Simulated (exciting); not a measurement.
## Core excitons at the Br K edge of MgBr2

How far do the exchange and direct terms reshape the Br K edge of MgBr2?

Main program and level: exciting sodium; X-ray absorption, core-level Bethe-Salpeter equation, exchange and statically screened direct term, Tamm-Dancoff, all-electron LAPW+lo LDA.

The database entry behind the starting cell has ideal inner coordinates that were not refined, so it need not match the best structure at ambient conditions.

## (1) Starting point

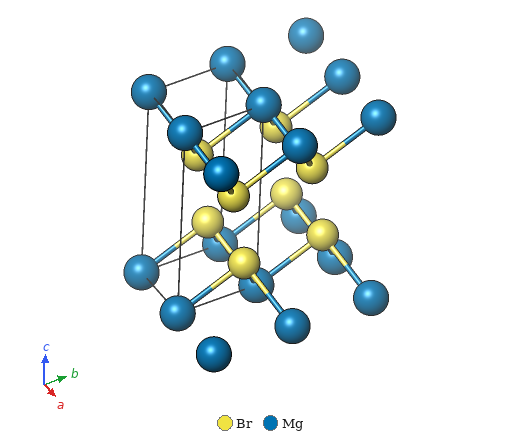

The cell as given, slightly off an axis (bromine yellow, magnesium blue). 2×2×1 cells are drawn. Bonds to atoms that aren't drawn are left out. Some periodic images of atoms are drawn too.

As a file:

```cif
data_structure
_symmetry_space_group_name_H-M 'P 1'
_symmetry_Int_Tables_number 1
_cell_length_a 3.8100
_cell_length_b 3.8100
_cell_length_c 6.2600
_cell_angle_alpha 90.000
_cell_angle_beta 90.000
_cell_angle_gamma 120.000
_cell_volume 78.70
loop_
_atom_site_label
_atom_site_type_symbol
_atom_site_fract_x
_atom_site_fract_y
_atom_site_fract_z
_atom_site_occupancy
Br1 Br 0.66667 0.33333 0.75000 1
Br2 Br 0.33333 0.66667 0.25000 1
Mg3 Mg 0.00000 0.00000 0.00000 1
```

Differences between curves are given as r.m.s. difference over r.m.s. height.

## (2) The self-consistent potential

The species files are the program's own, with muffin-tin radii set in the input.

File input.xml:

```
<input>
  <title>MgBr2</title>
  <structure speciespath="." autormt="false" epslat="1.0e-5">
    <crystal>
      <basevect>7.1998565335 0.0000000000 0.0000000000</basevect>
      <basevect>-3.5999282668 6.2352586616 0.0000000000</basevect>
      <basevect>0.0000000000 0.0000000000 11.8296855380</basevect>
    </crystal>
    <species speciesfile="Br.xml" rmt="2.300">
      <atom coord="0.6666666667 0.3333333333 0.7500000000"/>
      <atom coord="0.3333333333 0.6666666667 0.2500000000"/>
    </species>
    <species speciesfile="Mg.xml" rmt="2.300">
      <atom coord="0.0000000000 0.0000000000 0.0000000000"/>
    </species>
  </structure>
  <groundstate do="fromscratch" xctype="LDA_PW" ngridk="5 5 2" rgkmax="7" gmaxvr="14" nempty="8" swidth="0.001" maxscl="100" epsengy="1e-5"/>
</input>
```

On the command line:

```bash
OMP_NUM_THREADS=1 mpirun -n 4 exciting
```

Numbers of over 12 decimals in the logs are rounded to 6 here.

The program printed:

```text
EXCITING SODIUM started
********************************************************************************
* Ground-state run starting from atomic densities                              *
********************************************************************************
+ Starting initialization                                                      +
[... lattice and species ...]
 Spin treatment                             :    spin-unpolarised
 Number of Bravais lattice symmetries       :      24
[...]
+ Self-consistent loop stopped                                                 +
 STATE.OUT is written
********************************************************************************
* Groundstate module stopped                                                   *
********************************************************************************
 Total time spent (seconds)                 :        18.69
- CAUTION! Warnings have been written in file WARNING.OUT !                    -
| EXCITING SODIUM stopped                                                      =
[key lines of the parts left out:]
Total energy                               :     -5406.44644856
Fermi energy                               :         0.09909890
```

Elapsed: 20 s, on 4 MPI ranks of Arm Neoverse V1, shared host.

The warnings file holds hints only, no warning.

The mesh shows a gap of 3.93 eV. Core levels (Dirac, from the valence top):

```csv
atom,level,energy (eV)
Br,2s1/2,-1722.0
Br,2p1/2,-1551.4
Br,2p3/2,-1504.0
Br,3s1/2,-229.3
Br,3p1/2,-170.0
Br,3p3/2,-163.2
Mg,1s1/2,-1247.8
```

## (3) A richer basis for the empty states

Each species file gets more local orbitals, built from u and its energy derivative at 0.15 Ha and u at 0.9 Ha.

input.xml is that of step 2.

File SPECIES.xml, added lines:

```
<lo l="L">  <!-- L = 0, 1, 2 -->
  <wf matchingOrder="0" trialEnergy="0.1500" searchE="false"/>
  <wf matchingOrder="1" trialEnergy="0.1500" searchE="false"/>
  <wf matchingOrder="0" trialEnergy="0.9000" searchE="false"/>
</lo>
```

On the command line:

```bash
OMP_NUM_THREADS=1 mpirun -n 4 exciting
```

The program printed:

```text
EXCITING SODIUM started
********************************************************************************
* Ground-state run starting from atomic densities                              *
********************************************************************************
+ Starting initialization                                                      +
[... lattice and species ...]
 Spin treatment                             :    spin-unpolarised
 Number of Bravais lattice symmetries       :      24
[...]
+ Self-consistent loop stopped                                                 +
 STATE.OUT is written
********************************************************************************
* Groundstate module stopped                                                   *
********************************************************************************
 Total time spent (seconds)                 :        18.00
- CAUTION! Warnings have been written in file WARNING.OUT !                    -
| EXCITING SODIUM stopped                                                      =
[key lines of the parts left out:]
Total energy                               :     -5406.44705360
Fermi energy                               :         0.09940578
```

Elapsed: 20 s, on 4 MPI ranks.

Against the first ground state the total energy moves by -5 meV an atom and the gap by 0.00 eV.

## (4) Screening, kernels and BSE for Br atom 1

The absorber has nearest neighbours 3 Mg at 2.70 Å (site symmetry 3m).

input.xml, as its differences from that of step 3:

```diff
@@ -16,3 +16,20 @@
   </structure>
-  <groundstate do="fromscratch" xctype="LDA_PW" ngridk="5 5 2" rgkmax="7" gmaxvr="14" nempty="8" swidth="0.001" maxscl="100" epsengy="1e-5"/>
+  <groundstate do="skip" xctype="LDA_PW" ngridk="5 5 2" rgkmax="7" gmaxvr="14" nempty="8" swidth="0.001" maxscl="100" epsengy="1e-5"/>
+  <xs xstype="BSE" ngridk="5 5 2" ngridq="5 5 2" vkloff="0.097 0.273 0.493" rgkmax="7" nempty="32" gqmax="3" lmaxapwwf="5" lmaxemat="2" broad="0.04630" tevout="true">
+    <energywindow intv="487.868 489.485" points="439"/>
+    <screening screentype="full" nempty="55"/>
+    <BSE xas="true" xasspecies="1" xasatom="1" xasedge="K" bsetype="singlet" nstlxas="1 28"/>
+    <qpointset>
+      <qpoint>0 0 0</qpoint>
+    </qpointset>
+    <plan>
+      <doonly task="xsgeneigvec"/>
+      <doonly task="writepmatxs"/>
+      <doonly task="scrgeneigvec"/>
+      <doonly task="scrwritepmat"/>
+      <doonly task="screen"/>
+      <doonly task="scrcoulint"/>
+      <doonly task="exccoulint"/>
+    </plan>
+  </xs>
 </input>
```

File input.xml for the last start (plan only):

```
  <plan>
    <doonly task="bse"/>
  </plan>
```

On the command line:

```bash
OMP_NUM_THREADS=1 mpirun -n 4 exciting
OMP_NUM_THREADS=4 exciting
```

The program printed:

```text
| EXCITING SODIUM started for task xsgeneigvec ( 301)                          =
One-shot GS runs for BSE calculations
One-shot GS runs for k+qmt/2 grids
Info(xsgeneigvec): Generating eigenvectors for Q-point      1
Info(xsgeneigvec): Generation of eigenvectors finished
| EXCITING SODIUM started for task writepmatxs ( 320)                          =
Info(writepmatxs): Momentum matrix elements finished
| EXCITING SODIUM started for task scrgeneigvec ( 401)                         =
One-shot GS runs for BSE calculations
One-shot GS runs for k+qmt/2 grids
[...]
Info(setup_bse_block): Setting up RR part of hamiltonian
Info(setup_bse_block): Singlet spin state
Info(bse): Diagonalizing RR Hamiltonian (TDA)
Info(bse): Invoking Lapack routine ZHEEVR
      2800 eigen solutions found in the interval:
         i1=       1 i2=    2800
Info(bse): Writing excition energies and oscillator strengths to text file.
Info(makespectrum_dist): Making spectrum using formula for coupling with time reversed AR basis.
Info(makespectrum_dist): Using formalism for vanishing momentum transfer.
Info(writederived): Writing quantities derived from the macroscopic dielectric function.
Info(bselauncher): Spectrum finished for iqmt=  1
Info(bselauncher): All done for BSE type singlet
```

The job ended after 12 min (4 MPI ranks).

Wall time by task: xsgeneigvec 4 s, writepmatxs 6.5 s, scrgeneigvec 3.1 s, scrwritepmat 2.6 s, screen 1.7 min, scrcoulint 2.6 min, exccoulint 7.4 min, bse 12 s.

The Br K spectrum of Br atom 1 (energy from the Kohn–Sham onset, core level to the lowest empty state found on the meshes used, 13287.55 eV; the ground-state mesh sets it, and the shifted mesh has its lowest transition 0.82 eV above it; Im ε scaled to the maximum of the singlet run; cut below the end of the band set):

```csv
E (eV),isotropic,ε ⊥ c,ε ∥ c
-11.0,0.03,0.03,0.03
-10.0,0.03,0.03,0.03
-9.0,0.04,0.04,0.04
-8.0,0.05,0.05,0.05
-7.0,0.06,0.06,0.06
-6.0,0.07,0.07,0.08
-5.0,0.10,0.10,0.10
-4.0,0.14,0.13,0.15
-3.0,0.22,0.21,0.24
-2.0,0.39,0.36,0.44
-1.0,0.75,0.71,0.81
0.0,0.99,1.03,0.91
1.0,0.96,0.98,0.92
2.0,0.99,1.01,0.94
3.0,0.99,1.02,0.94
4.0,0.95,0.97,0.89
5.0,0.87,0.87,0.86
6.0,0.71,0.71,0.72
7.0,0.57,0.58,0.56
8.0,0.51,0.51,0.51
9.0,0.51,0.48,0.55
10.0,0.49,0.46,0.56
11.0,0.48,0.45,0.53
12.0,0.50,0.49,0.52
13.0,0.54,0.55,0.50
14.0,0.52,0.55,0.47
15.0,0.48,0.49,0.45
16.0,0.45,0.45,0.45
17.0,0.43,0.42,0.44
18.0,0.40,0.39,0.43
```

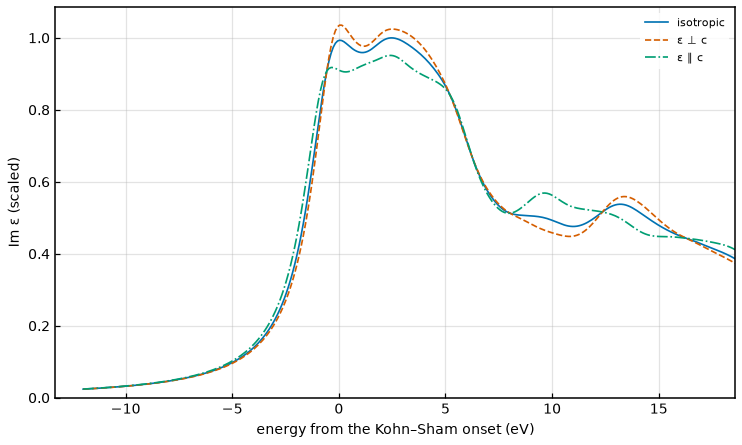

The Br K edge of Br atom 1.

Maxima (height): 0.0 eV (0.99), 2.4 eV (1.00) and 13.2 eV (0.54).

The Hamiltonian has 2800 rows. The lowest groups of eigenvalues and the brightest ones, on the scale above (the program counts from the shifted mesh's onset, 0.82 eV higher). Core spinors bring spin-forbidden partners, so dark means forbidden by spin or by symmetry, and the shifted mesh splits states that symmetry would keep together:

```csv
energy (eV),states within 10 meV,relative strength
-0.727,2,0.87
-0.269,2,0.99
-0.245,2,1.00
0.229,2,0.083
0.284,2,0.054
0.414,2,0.047
0.652,2,0.14
1.991,2,0.11
5.442,2,0.11
5.469,2,0.17
```

## (5) Independent particles

input.xml, as its differences from that of step 4:

```diff
@@ -20,3 +20,3 @@
     <screening screentype="full" nempty="55"/>
-    <BSE xas="true" xasspecies="1" xasatom="1" xasedge="K" bsetype="singlet" nstlxas="1 28"/>
+    <BSE xas="true" xasspecies="1" xasatom="1" xasedge="K" bsetype="IP" nstlxas="1 28"/>
     <qpointset>
@@ -25,9 +25,3 @@
     <plan>
-      <doonly task="xsgeneigvec"/>
-      <doonly task="writepmatxs"/>
-      <doonly task="scrgeneigvec"/>
-      <doonly task="scrwritepmat"/>
-      <doonly task="screen"/>
-      <doonly task="scrcoulint"/>
-      <doonly task="exccoulint"/>
+      <doonly task="bse"/>
     </plan>
```

On the command line:

```bash
OMP_NUM_THREADS=4 exciting
```

The program printed:

```text
| EXCITING SODIUM started for task bse ( 445)                                  =
Info(bselauncher): Init time:    0.529706
Info(bselauncher): Setting up and diagonalizing BSE Hamiltonian.
Info(bselauncher): Using momentum transfer vectors from list :   1 to  1
Info(bselauncher): Distributing qmt-points over   1 processes.
Info(bselauncher): BSE type: IP
Info(bselauncher): Momentum transfer list index: iqmt=  1
Info(bselauncher): Momentum transfer: vqmtl=   0.000   0.000   0.000
Info(bse): Inspecting occupations...
Info(setranges_modxs): Number of non-reduced k-points:       50
[...]
highest unoccupied state:  50
  Opening gap with a scissor of:      0.000/H      0.000/eV
Info(select_transitions): Number of participating transitions:    2800
Info(bse): Selecting transitions...
Info(bse):bsegap (eV): 13288.373434
Info(bse): IP requested, nothing much to do
Info(bse): Writing excition energies and oscillator strengths to text file.
Info(makespectrum_dist): Making spectrum using formula for coupling with time reversed AR basis.
Info(makespectrum_dist): Using formalism for vanishing momentum transfer.
Info(writederived): Writing quantities derived from the macroscopic dielectric function.
Info(bselauncher): Spectrum finished for iqmt=  1
Info(bselauncher): All done for BSE type IP
```

It took 1.5 s on 4 threads.

Maxima (height): 6.5 eV (0.88) and 14.7 eV (0.65). Against the singlet run the r.m.s. difference is 46 %. Moving the earlier curve by +3.3 eV leaves 19 %. The highest maximum lies at 6.5 eV (0.88), against 2.4 eV (1.00).

## (6) Exchange alone

input.xml, as its differences from that of step 5:

```diff
@@ -20,3 +20,3 @@
     <screening screentype="full" nempty="55"/>
-    <BSE xas="true" xasspecies="1" xasatom="1" xasedge="K" bsetype="IP" nstlxas="1 28"/>
+    <BSE xas="true" xasspecies="1" xasatom="1" xasedge="K" bsetype="RPA" nstlxas="1 28"/>
     <qpointset>
```

On the command line:

```bash
OMP_NUM_THREADS=4 exciting
```

The program printed:

```text
| EXCITING SODIUM started for task bse ( 445)                                  =
Info(bselauncher): Init time:    0.528997
Info(bselauncher): Setting up and diagonalizing BSE Hamiltonian.
Info(bselauncher): Using momentum transfer vectors from list :   1 to  1
Info(bselauncher): Distributing qmt-points over   1 processes.
Info(bselauncher): BSE type: RPA
Info(bselauncher): Momentum transfer list index: iqmt=  1
Info(bselauncher): Momentum transfer: vqmtl=   0.000   0.000   0.000
Info(bse): Inspecting occupations...
Info(setranges_modxs): Number of non-reduced k-points:       50
[...]
Info(setup_bse_block): Setting up RR part of hamiltonian
Info(setup_bse_block): Using RPA approximation
Info(bse): Diagonalizing RR Hamiltonian (TDA)
Info(bse): Invoking Lapack routine ZHEEVR
      2800 eigen solutions found in the interval:
         i1=       1 i2=    2800
Info(bse): Writing excition energies and oscillator strengths to text file.
Info(makespectrum_dist): Making spectrum using formula for coupling with time reversed AR basis.
Info(makespectrum_dist): Using formalism for vanishing momentum transfer.
Info(writederived): Writing quantities derived from the macroscopic dielectric function.
Info(bselauncher): Spectrum finished for iqmt=  1
Info(bselauncher): All done for BSE type RPA
```

It took 14 s on 4 threads.

Maxima (height): 6.5 eV (0.88) and 14.7 eV (0.65). The spectrum is that of the independent-particle run within 1 %.

## (7) Direct term alone

input.xml, as its differences from that of step 6:

```diff
@@ -20,3 +20,3 @@
     <screening screentype="full" nempty="55"/>
-    <BSE xas="true" xasspecies="1" xasatom="1" xasedge="K" bsetype="RPA" nstlxas="1 28"/>
+    <BSE xas="true" xasspecies="1" xasatom="1" xasedge="K" bsetype="triplet" nstlxas="1 28"/>
     <qpointset>
```

On the command line:

```bash
OMP_NUM_THREADS=4 exciting
```

The program printed:

```text
| EXCITING SODIUM started for task bse ( 445)                                  =
Info(bselauncher): Init time:    0.528169
Info(bselauncher): Setting up and diagonalizing BSE Hamiltonian.
Info(bselauncher): Using momentum transfer vectors from list :   1 to  1
Info(bselauncher): Distributing qmt-points over   1 processes.
Info(bselauncher): BSE type: triplet
Info(bselauncher): Momentum transfer list index: iqmt=  1
Info(bselauncher): Momentum transfer: vqmtl=   0.000   0.000   0.000
Info(bse): Inspecting occupations...
[...]
Info(setup_bse_block): Setting up RR part of hamiltonian
Info(setup_bse_block): Triplet spin state
Info(bse): Diagonalizing RR Hamiltonian (TDA)
Info(bse): Invoking Lapack routine ZHEEVR
      2800 eigen solutions found in the interval:
         i1=       1 i2=    2800
Info(bse): Writing excition energies and oscillator strengths to text file.
Info(makespectrum_dist): Making spectrum using formula for coupling with time reversed AR basis.
Info(makespectrum_dist): Using formalism for vanishing momentum transfer.
Info(writederived): Writing quantities derived from the macroscopic dielectric function.
Info(bselauncher): Spectrum finished for iqmt=  1
Info(bselauncher): All done for BSE type triplet
```

Run time: 12 s. Hardware: 4 threads.

Maxima (height): 0.0 eV (0.99), 2.4 eV (1.00) and 13.2 eV (0.54). The spectrum is that of the singlet run within 1 %.

## (8) A changed run

In this try the input is made faulty on purpose, to show what that does.

input.xml, as its differences from that of step 7:

```diff
@@ -19,4 +19,4 @@
     <energywindow intv="487.868 489.485" points="439"/>
-    <screening screentype="full" nempty="55"/>
-    <BSE xas="true" xasspecies="1" xasatom="1" xasedge="K" bsetype="triplet" nstlxas="1 28"/>
+    <screening screentype="full" nempty="8"/>
+    <BSE xas="true" xasspecies="1" xasatom="1" xasedge="K" bsetype="singlet" nstlxas="1 28"/>
     <qpointset>
@@ -25,3 +25,6 @@
     <plan>
-      <doonly task="bse"/>
+      <doonly task="scrgeneigvec"/>
+      <doonly task="scrwritepmat"/>
+      <doonly task="screen"/>
+      <doonly task="scrcoulint"/>
     </plan>
```

File input.xml for the last start (plan only):

```
  <plan>
    <doonly task="bse"/>
  </plan>
```

On the command line:

```bash
OMP_NUM_THREADS=1 mpirun -n 4 exciting
OMP_NUM_THREADS=4 exciting
```

The program printed:

```text
| EXCITING SODIUM started for task scrgeneigvec ( 401)                         =
One-shot GS runs for BSE calculations
One-shot GS runs for k+qmt/2 grids
Info(xsgeneigvec): Generating eigenvectors for Q-point      1
Using screening GS parameters.
Info(xsgeneigvec): Generation of eigenvectors finished
| EXCITING SODIUM started for task scrwritepmat ( 420)                         =
Info(writepmatxs): Momentum matrix elements finished
Info(scrwritepmat): Momentum matrix elements for screening finished
| EXCITING SODIUM started for task screen ( 430)                               =
[...]
Info(setup_bse_block): Setting up RR part of hamiltonian
Info(setup_bse_block): Singlet spin state
Info(bse): Diagonalizing RR Hamiltonian (TDA)
Info(bse): Invoking Lapack routine ZHEEVR
      2800 eigen solutions found in the interval:
         i1=       1 i2=    2800
Info(bse): Writing excition energies and oscillator strengths to text file.
Info(makespectrum_dist): Making spectrum using formula for coupling with time reversed AR basis.
Info(makespectrum_dist): Using formalism for vanishing momentum transfer.
Info(writederived): Writing quantities derived from the macroscopic dielectric function.
Info(bselauncher): Spectrum finished for iqmt=  1
Info(bselauncher): All done for BSE type singlet
```

Run time: 3.5 min. Hardware: 4 MPI ranks.

The input has a fault: far too few empty states in the screening. The spectrum differs from the singlet run by 8 % r.m.s. The highest maximum lies at -0.3 eV (1.09), against 2.4 eV (1.00). The first bright state moves from -0.73 to -0.95 eV. Too few states underscreen, so the attraction is too strong.

```csv
E (eV),first run,this run
-11.0,0.03,0.03
-10.0,0.03,0.03
-9.0,0.04,0.04
-8.0,0.05,0.05
-7.0,0.06,0.06
-6.0,0.07,0.08
-5.0,0.10,0.11
-4.0,0.14,0.16
-3.0,0.22,0.26
-2.0,0.39,0.49
-1.0,0.75,0.91
0.0,0.99,1.08
1.0,0.96,1.00
2.0,0.99,1.00
3.0,0.99,0.97
4.0,0.95,0.91
5.0,0.87,0.82
6.0,0.71,0.67
7.0,0.57,0.54
8.0,0.51,0.49
9.0,0.51,0.49
10.0,0.49,0.47
11.0,0.48,0.46
12.0,0.50,0.48
13.0,0.54,0.52
14.0,0.52,0.49
15.0,0.48,0.45
16.0,0.45,0.42
17.0,0.43,0.40
18.0,0.40,0.38
```

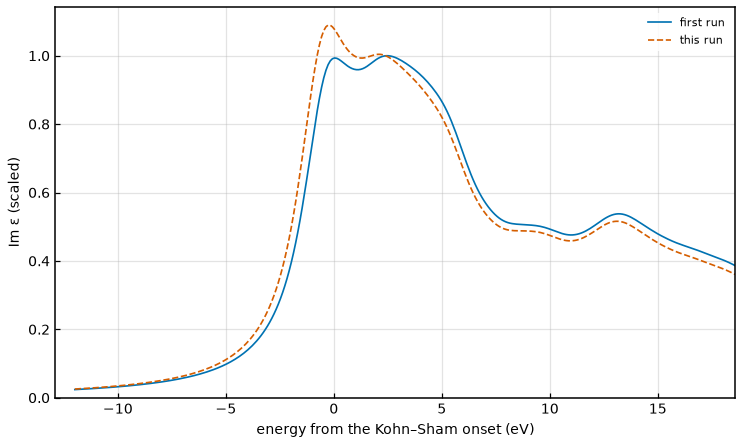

This run beside the first singlet run.

(Continued in part 2 of 2.)

[Banner, clock and machine lines of the logs are left out without a mark of their own.]

[Logs are printed without paths, hosts, clocks, repeated set-up lines and the standing remarks that a program may print on its own settings, such as how far it seeks lower states.]

[Hosts, paths, dates, database ids (printed as entryN), source tags and the programs' standing remarks are cut or masked in the printed files.]
